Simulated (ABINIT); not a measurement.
**SnSe$_{2}$: dielectric calculation (part 1 of 3)**

The run: dielectric calculation of SnSe$_{2}$ (P-3m1, 3 atoms in the cell). Method and program: Kohn-Sham DFT of a periodic cell, PBE, PseudoDojo NC SR PBE v0.4.1 standard, no spin polarisation (ABINIT 10.8.3).

The structure derives from an entry of the Crystallography Open Database.

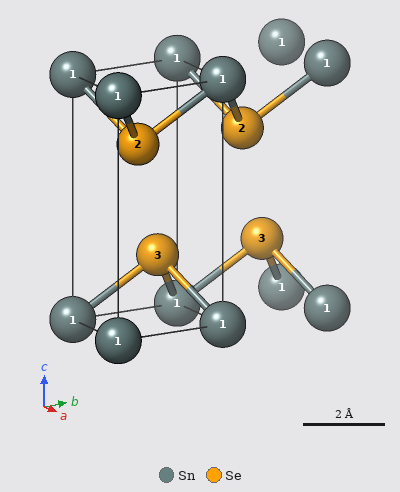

The input geometry (ball-and-stick view of the cell of the calculation, repeated 1 × 2 × 1, seen slightly off an axis; atoms are numbered from 1 in the order of the input).

## Results in brief

```json
{"quantity": "outcome", "value": "converged"}
{"quantity": "space group (tolerance 0.01 Å)", "value": "P-3m1 (164)"}
{"quantity": "electrons treated", "value": "46"}
{"quantity": "free energy", "value": "−8743.3303 eV"}
{"quantity": "Fermi energy of the self-consistent step", "value": "3.723 eV"}
{"quantity": "pressure", "value": "5.64 GPa"}
{"quantity": "largest force (length of the vector)", "value": "0.806 eV/Å"}
{"quantity": "ε∞ (xx, yy, zz)", "value": "12.35, 12.35, 8.42"}
{"quantity": "Born charges (mean of the diagonal)", "value": "Sn1 (4.12 e); Se2, Se3 (−2.06 e)"}
{"quantity": "hardware", "value": "4 threads of Arm Neoverse V1, 24 GiB of memory available, shared host"}
```

The settings depart from the standard set-up of this series, which can bear on the numbers. Points of doubt noted for this run: k mesh coarse for field response.

## The input
```
# Datasets
ndtset 3

# Pseudopotentials
pp_dirpath "./"
pseudos "Sn.upf, Se.upf"

# Structure
acell 3*1.0
rprim
     7.2017462609     0.0000000000     0.0000000000
    -3.6008731305     6.2368952135     0.0000000000
     0.0000000000     0.0000000000    11.5953595007
ntypat 2
znucl 50 34
natom 3
typat 1 2 2
xred
            0.0            0.0            0.0
            2/3            1/3   0.7510000000
            1/3            2/3   0.2490000000

# Plane-wave basis
ecut 40.0

# k points
ngkpt 6 6 4
nshiftk 1
shiftk 0.0 0.0 0.5

# Exchange and correlation
ixc 11

# Bands and occupations
nband 23
occopt 1

# SCF cycle
nstep 80
diemac 6.0

# Output
prteig 0
prtebands 0
prtwf 0
prtden 0
prtpot 0

# Dataset 1: ground state
kptopt1 1
tolvrs1 1.0e-15
prtwf1 1

# Dataset 2: derivatives of the wave functions by k
iscf2 -3
rfelfd2 2
rfdir2 1 1 1
getwfk2 1
kptopt2 2
nqpt2 1
qpt2 0.0 0.0 0.0
tolwfr2 1.0e-18
prtwf2 1

# Dataset 3: response at q = 0 to electric field
rfelfd3 3
rfdir3 1 1 1
getwfk3 1
getddk3 2
kptopt3 2
nqpt3 1
qpt3 0.0 0.0 0.0
tolvrs3 1.0e-10
```

## File mrgddb.in
```
merged_DDB
SnSe2
2
runo_DS1_DDB
runo_DS3_DDB
```

## File anaddb.abi
```
ddb_filepath "merged_DDB"
output_file "anaddb.abo"
outdata_prefix "ana"
asr 1
chneut 1
dipdip 1
dieflag 2
enunit 0
```

Command:
```bash
mpirun --bind-to none -np 4 abinit run.abi > log 2>&1
mrgddb < mrgddb.in > mrgddb.log 2>&1
anaddb anaddb.abi > anaddb.log 2>&1
```

## Log
```
.Version 10.8.3 of ABINIT
 DATASET    1 : space group P-3 m 1 (#164); Bravais hP (primitive hexag.)
================================================================================
 Values of the parameters that define the memory need for DATASET  1.
     intxc =       0    ionmov =       0      iscf =       7    lmnmax =       6
     lnmax =       6     mgfft =      72  mpssoang =       3    mqgrid =    3302
     natom =       3  nloc_mem =       1    nspden =       1   nspinor =       1
    nsppol =       1      nsym =      12    n1xccc =    2501    ntypat =       2
    occopt =       1   xclevel =       2
       mpw =        6312          nfft =      145800          nkpt =          20
================================================================================
================================================================================

 DATASET    2 : space group P-3 m 1 (#164); Bravais hP (primitive hexag.)
================================================================================
 Values of the parameters that define the memory need for DATASET  2 (RF).
     intxc =       0      iscf =      -3    lmnmax =       6     lnmax =       6
     mgfft =      72  mpssoang =       3    mqgrid =    3302     natom =       3
  nloc_mem =       1    nspden =       1   nspinor =       1    nsppol =       1
      nsym =      12    n1xccc =    2501    ntypat =       2    occopt =       1
   xclevel =       2
      nfft =      145800          nkpt =          72
================================================================================
================================================================================

 DATASET    3 : space group P-3 m 1 (#164); Bravais hP (primitive hexag.)
================================================================================
 Values of the parameters that define the memory need for DATASET  3 (RF).
     intxc =       0      iscf =       7    lmnmax =       6     lnmax =       6
     mgfft =      72  mpssoang =       3    mqgrid =    3302     natom =       3
  nloc_mem =       1    nspden =       1   nspinor =       1    nsppol =       1
      nsym =      12    n1xccc =    2501    ntypat =       2    occopt =       1
   xclevel =       2
      nfft =      145800          nkpt =          72
================================================================================
================================================================================

--------------------------------------------------------------------------------
------------- Echo of variables that govern the present computation ------------
--------------------------------------------------------------------------------
 -outvars: echo values of preprocessed input variables --------
            acell      1.0000000000E+00  1.0000000000E+00  1.0000000000E+00 Bohr
              amu      1.18710000E+02  7.89600000E+01
           diemac      6.00000000E+00
             ecut      4.00000000E+01 Hartree
           getddk1          0
           getddk2          0
           getddk3          2
           getwfk1          0
           getwfk2          1
           getwfk3          1
             iscf1          7
             iscf2         -3
             iscf3          7
              ixc          11
           jdtset        1    2    3
                       outvar_i_n : Printing only first  50 k-points.
           kptopt1          1
           kptopt2          2
           kptopt3          2
         kptrlatt        6    0    0      0    6    0      0    0    4
          kptrlen      4.32104776E+01
            natom           3
            nband1         23
            nband2         23
            nband3         23
           ndtset           3
            ngfft          45      45      72
             nkpt1         20
             nkpt2         72
             nkpt3         72
             nqpt1          0
             nqpt2          1
             nqpt3          1
            nstep          80
             nsym          12
           ntypat           2
        optdriver1          0
        optdriver2          1
        optdriver3          1
           prtden           0
        prtebands           0
           prteig           0
            prtwf1          1
            prtwf2          1
            prtwf3          0
           rfelfd1          0
           rfelfd2          2
           rfelfd3          3
            rprim      7.2017462609E+00  0.0000000000E+00  0.0000000000E+00
                      -3.6008731305E+00  6.2368952135E+00  0.0000000000E+00
                       0.0000000000E+00  0.0000000000E+00  1.1595359501E+01
           shiftk      0.00000000E+00  0.00000000E+00  5.00000000E-01
          spgroup         164
           tolvrs1     1.00000000E-15
           tolvrs2     0.00000000E+00
           tolvrs3     1.00000000E-10
           tolwfr1     0.00000000E+00
           tolwfr2     1.00000000E-18
           tolwfr3     0.00000000E+00
            typat      1  2  2
                       outvars : Printing only first  50 k-points.
           xangst      0.0000000000E+00  0.0000000000E+00  0.0000000000E+00
                       1.9054999987E+00  1.1001409372E+00  4.6081359969E+00
                      -1.7639500433E-11  2.2002818744E+00  1.5278639990E+00
            xcart      0.0000000000E+00  0.0000000000E+00  0.0000000000E+00
                       3.6008731304E+00  2.0789650712E+00  8.7081149850E+00
                      -3.3333824816E-11  4.1579301423E+00  2.8872445157E+00
             xred      0.0000000000E+00  0.0000000000E+00  0.0000000000E+00
                       6.6666666667E-01  3.3333333333E-01  7.5100000000E-01
                       3.3333333333E-01  6.6666666667E-01  2.4900000000E-01
            znucl       50.00000   34.00000

================================================================================

 chkinp: Checking input parameters for consistency, jdtset=   1.

 chkinp: Checking input parameters for consistency, jdtset=   2.

 chkinp: Checking input parameters for consistency, jdtset=   3.

================================================================================
== DATASET  1 ==================================================================

--- !DatasetInfo
iteration_state: {dtset: 1, }
dimensions: {natom: 3, nkpt: 20, mband: 23, nsppol: 1, nspinor: 1, nspden: 1, mpw: 6312, }
cutoff_energies: {ecut:  40.0, pawecutdg:  -1.0, }
electrons: {nelect:   4.60000000E+01, charge:   0.00000000E+00, occopt:   1.00000000E+00, tsmear:   1.00000000E-02, }
meta: {optdriver: 0, ionmov: 0, optcell: 0, iscf: 7, paral_kgb: 0, }
...

 Exchange-correlation functional for the present dataset will be:
  GGA: Perdew-Burke-Ernzerhof functional - ixc=11
  J.P.Perdew, K.Burke, M.Ernzerhof, PRL 77, 3865 (1996)

 Real(R)+Recip(G) space primitive vectors, cartesian coordinates (Bohr,Bohr^-1):
 R(1)=  7.2017463  0.0000000  0.0000000  G(1)=  0.1388552  0.0801681  0.0000000
 R(2)= -3.6008731  6.2368952  0.0000000  G(2)=  0.0000000  0.1603362  0.0000000
 R(3)=  0.0000000  0.0000000 11.5953595  G(3)=  0.0000000  0.0000000  0.0862414
 Unit cell volume ucvol=  5.2082339E+02 bohr^3
 Angles (23,13,12)=  9.00000000E+01  9.00000000E+01  1.20000000E+02 degrees

 getcut: wavevector=  0.0000  0.0000  0.0000  ngfft=  45  45  72
         ecut(hartree)=     40.000   => boxcut(ratio)=   2.14595

--- Pseudopotential description ------------------------------------------------
- pspini: atom type   1  psp file is ./Sn.upf
  50.00000  14.00000  171031                  znucl, zion, pspdat
12 -101130 2 -1 1628                          pspcod,pspxc,lmax,lloc,mmax
     nproj     2     2     2

- pspini: atom type   2  psp file is ./Se.upf
  34.00000  16.00000  171031                  znucl, zion, pspdat
12 -101130 2 -1 1214                          pspcod,pspxc,lmax,lloc,mmax
     nproj     2     2     2

   4.21900967E+03                                ecore*ucvol(ha*bohr**3)
--------------------------------------------------------------------------------

================================================================================

--- !BeginCycle
iteration_state: {dtset: 1, }
solver: {iscf: 7, nstep: 80, nline: 4, wfoptalg: 0, }
tolerances: {tolvrs: 1.00E-15, }
...

     iter   Etot(hartree)      deltaE(h)  residm     vres2
 ETOT  1  -315.77593782839    -3.158E+02 1.360E+00 6.903E+02
 ETOT  2  -321.18200044350    -5.406E+00 1.423E-01 7.736E+02
 ETOT  3  -321.29095590327    -1.090E-01 3.557E-02 1.650E+02
 ETOT  4  -321.30669283426    -1.574E-02 1.501E-03 3.523E+01
 ETOT  5  -321.31141505515    -4.722E-03 6.672E-05 5.390E-01
 ETOT  6  -321.31145766999    -4.261E-05 4.818E-06 2.418E-02
 ETOT  7  -321.31146203833    -4.368E-06 7.628E-07 8.581E-04
 ETOT  8  -321.31146222482    -1.865E-07 9.765E-08 3.840E-05
 ETOT  9  -321.31146223737    -1.256E-08 1.845E-08 1.936E-05
 ETOT 10  -321.31146224099    -3.622E-09 2.805E-09 1.036E-07
 ETOT 11  -321.31146224120    -2.086E-10 5.826E-10 6.911E-09
 ETOT 12  -321.31146224124    -3.809E-11 8.281E-11 6.418E-10
 ETOT 13  -321.31146224123     7.844E-12 1.941E-11 2.465E-11
 ETOT 14  -321.31146224124    -7.219E-12 2.620E-12 4.119E-12
 ETOT 15  -321.31146224124     1.194E-12 6.312E-13 2.261E-13
 ETOT 16  -321.31146224123     7.276E-12 8.355E-14 1.095E-14
 ETOT 17  -321.31146224123    -2.274E-13 2.040E-14 1.322E-14
 ETOT 18  -321.31146224124    -4.093E-12 2.678E-15 3.175E-16

 At SCF step   18       vres2   =  3.18E-16 < tolvrs=  1.00E-15 =>converged.

 Cartesian components of stress tensor (hartree/bohr^3)
  sigma(1 1)= -1.78145993E-04  sigma(3 2)=  0.00000000E+00
  sigma(2 2)= -1.78145993E-04  sigma(3 1)=  0.00000000E+00
  sigma(3 3)= -2.18730583E-04  sigma(2 1)=  1.23264463E-13
```
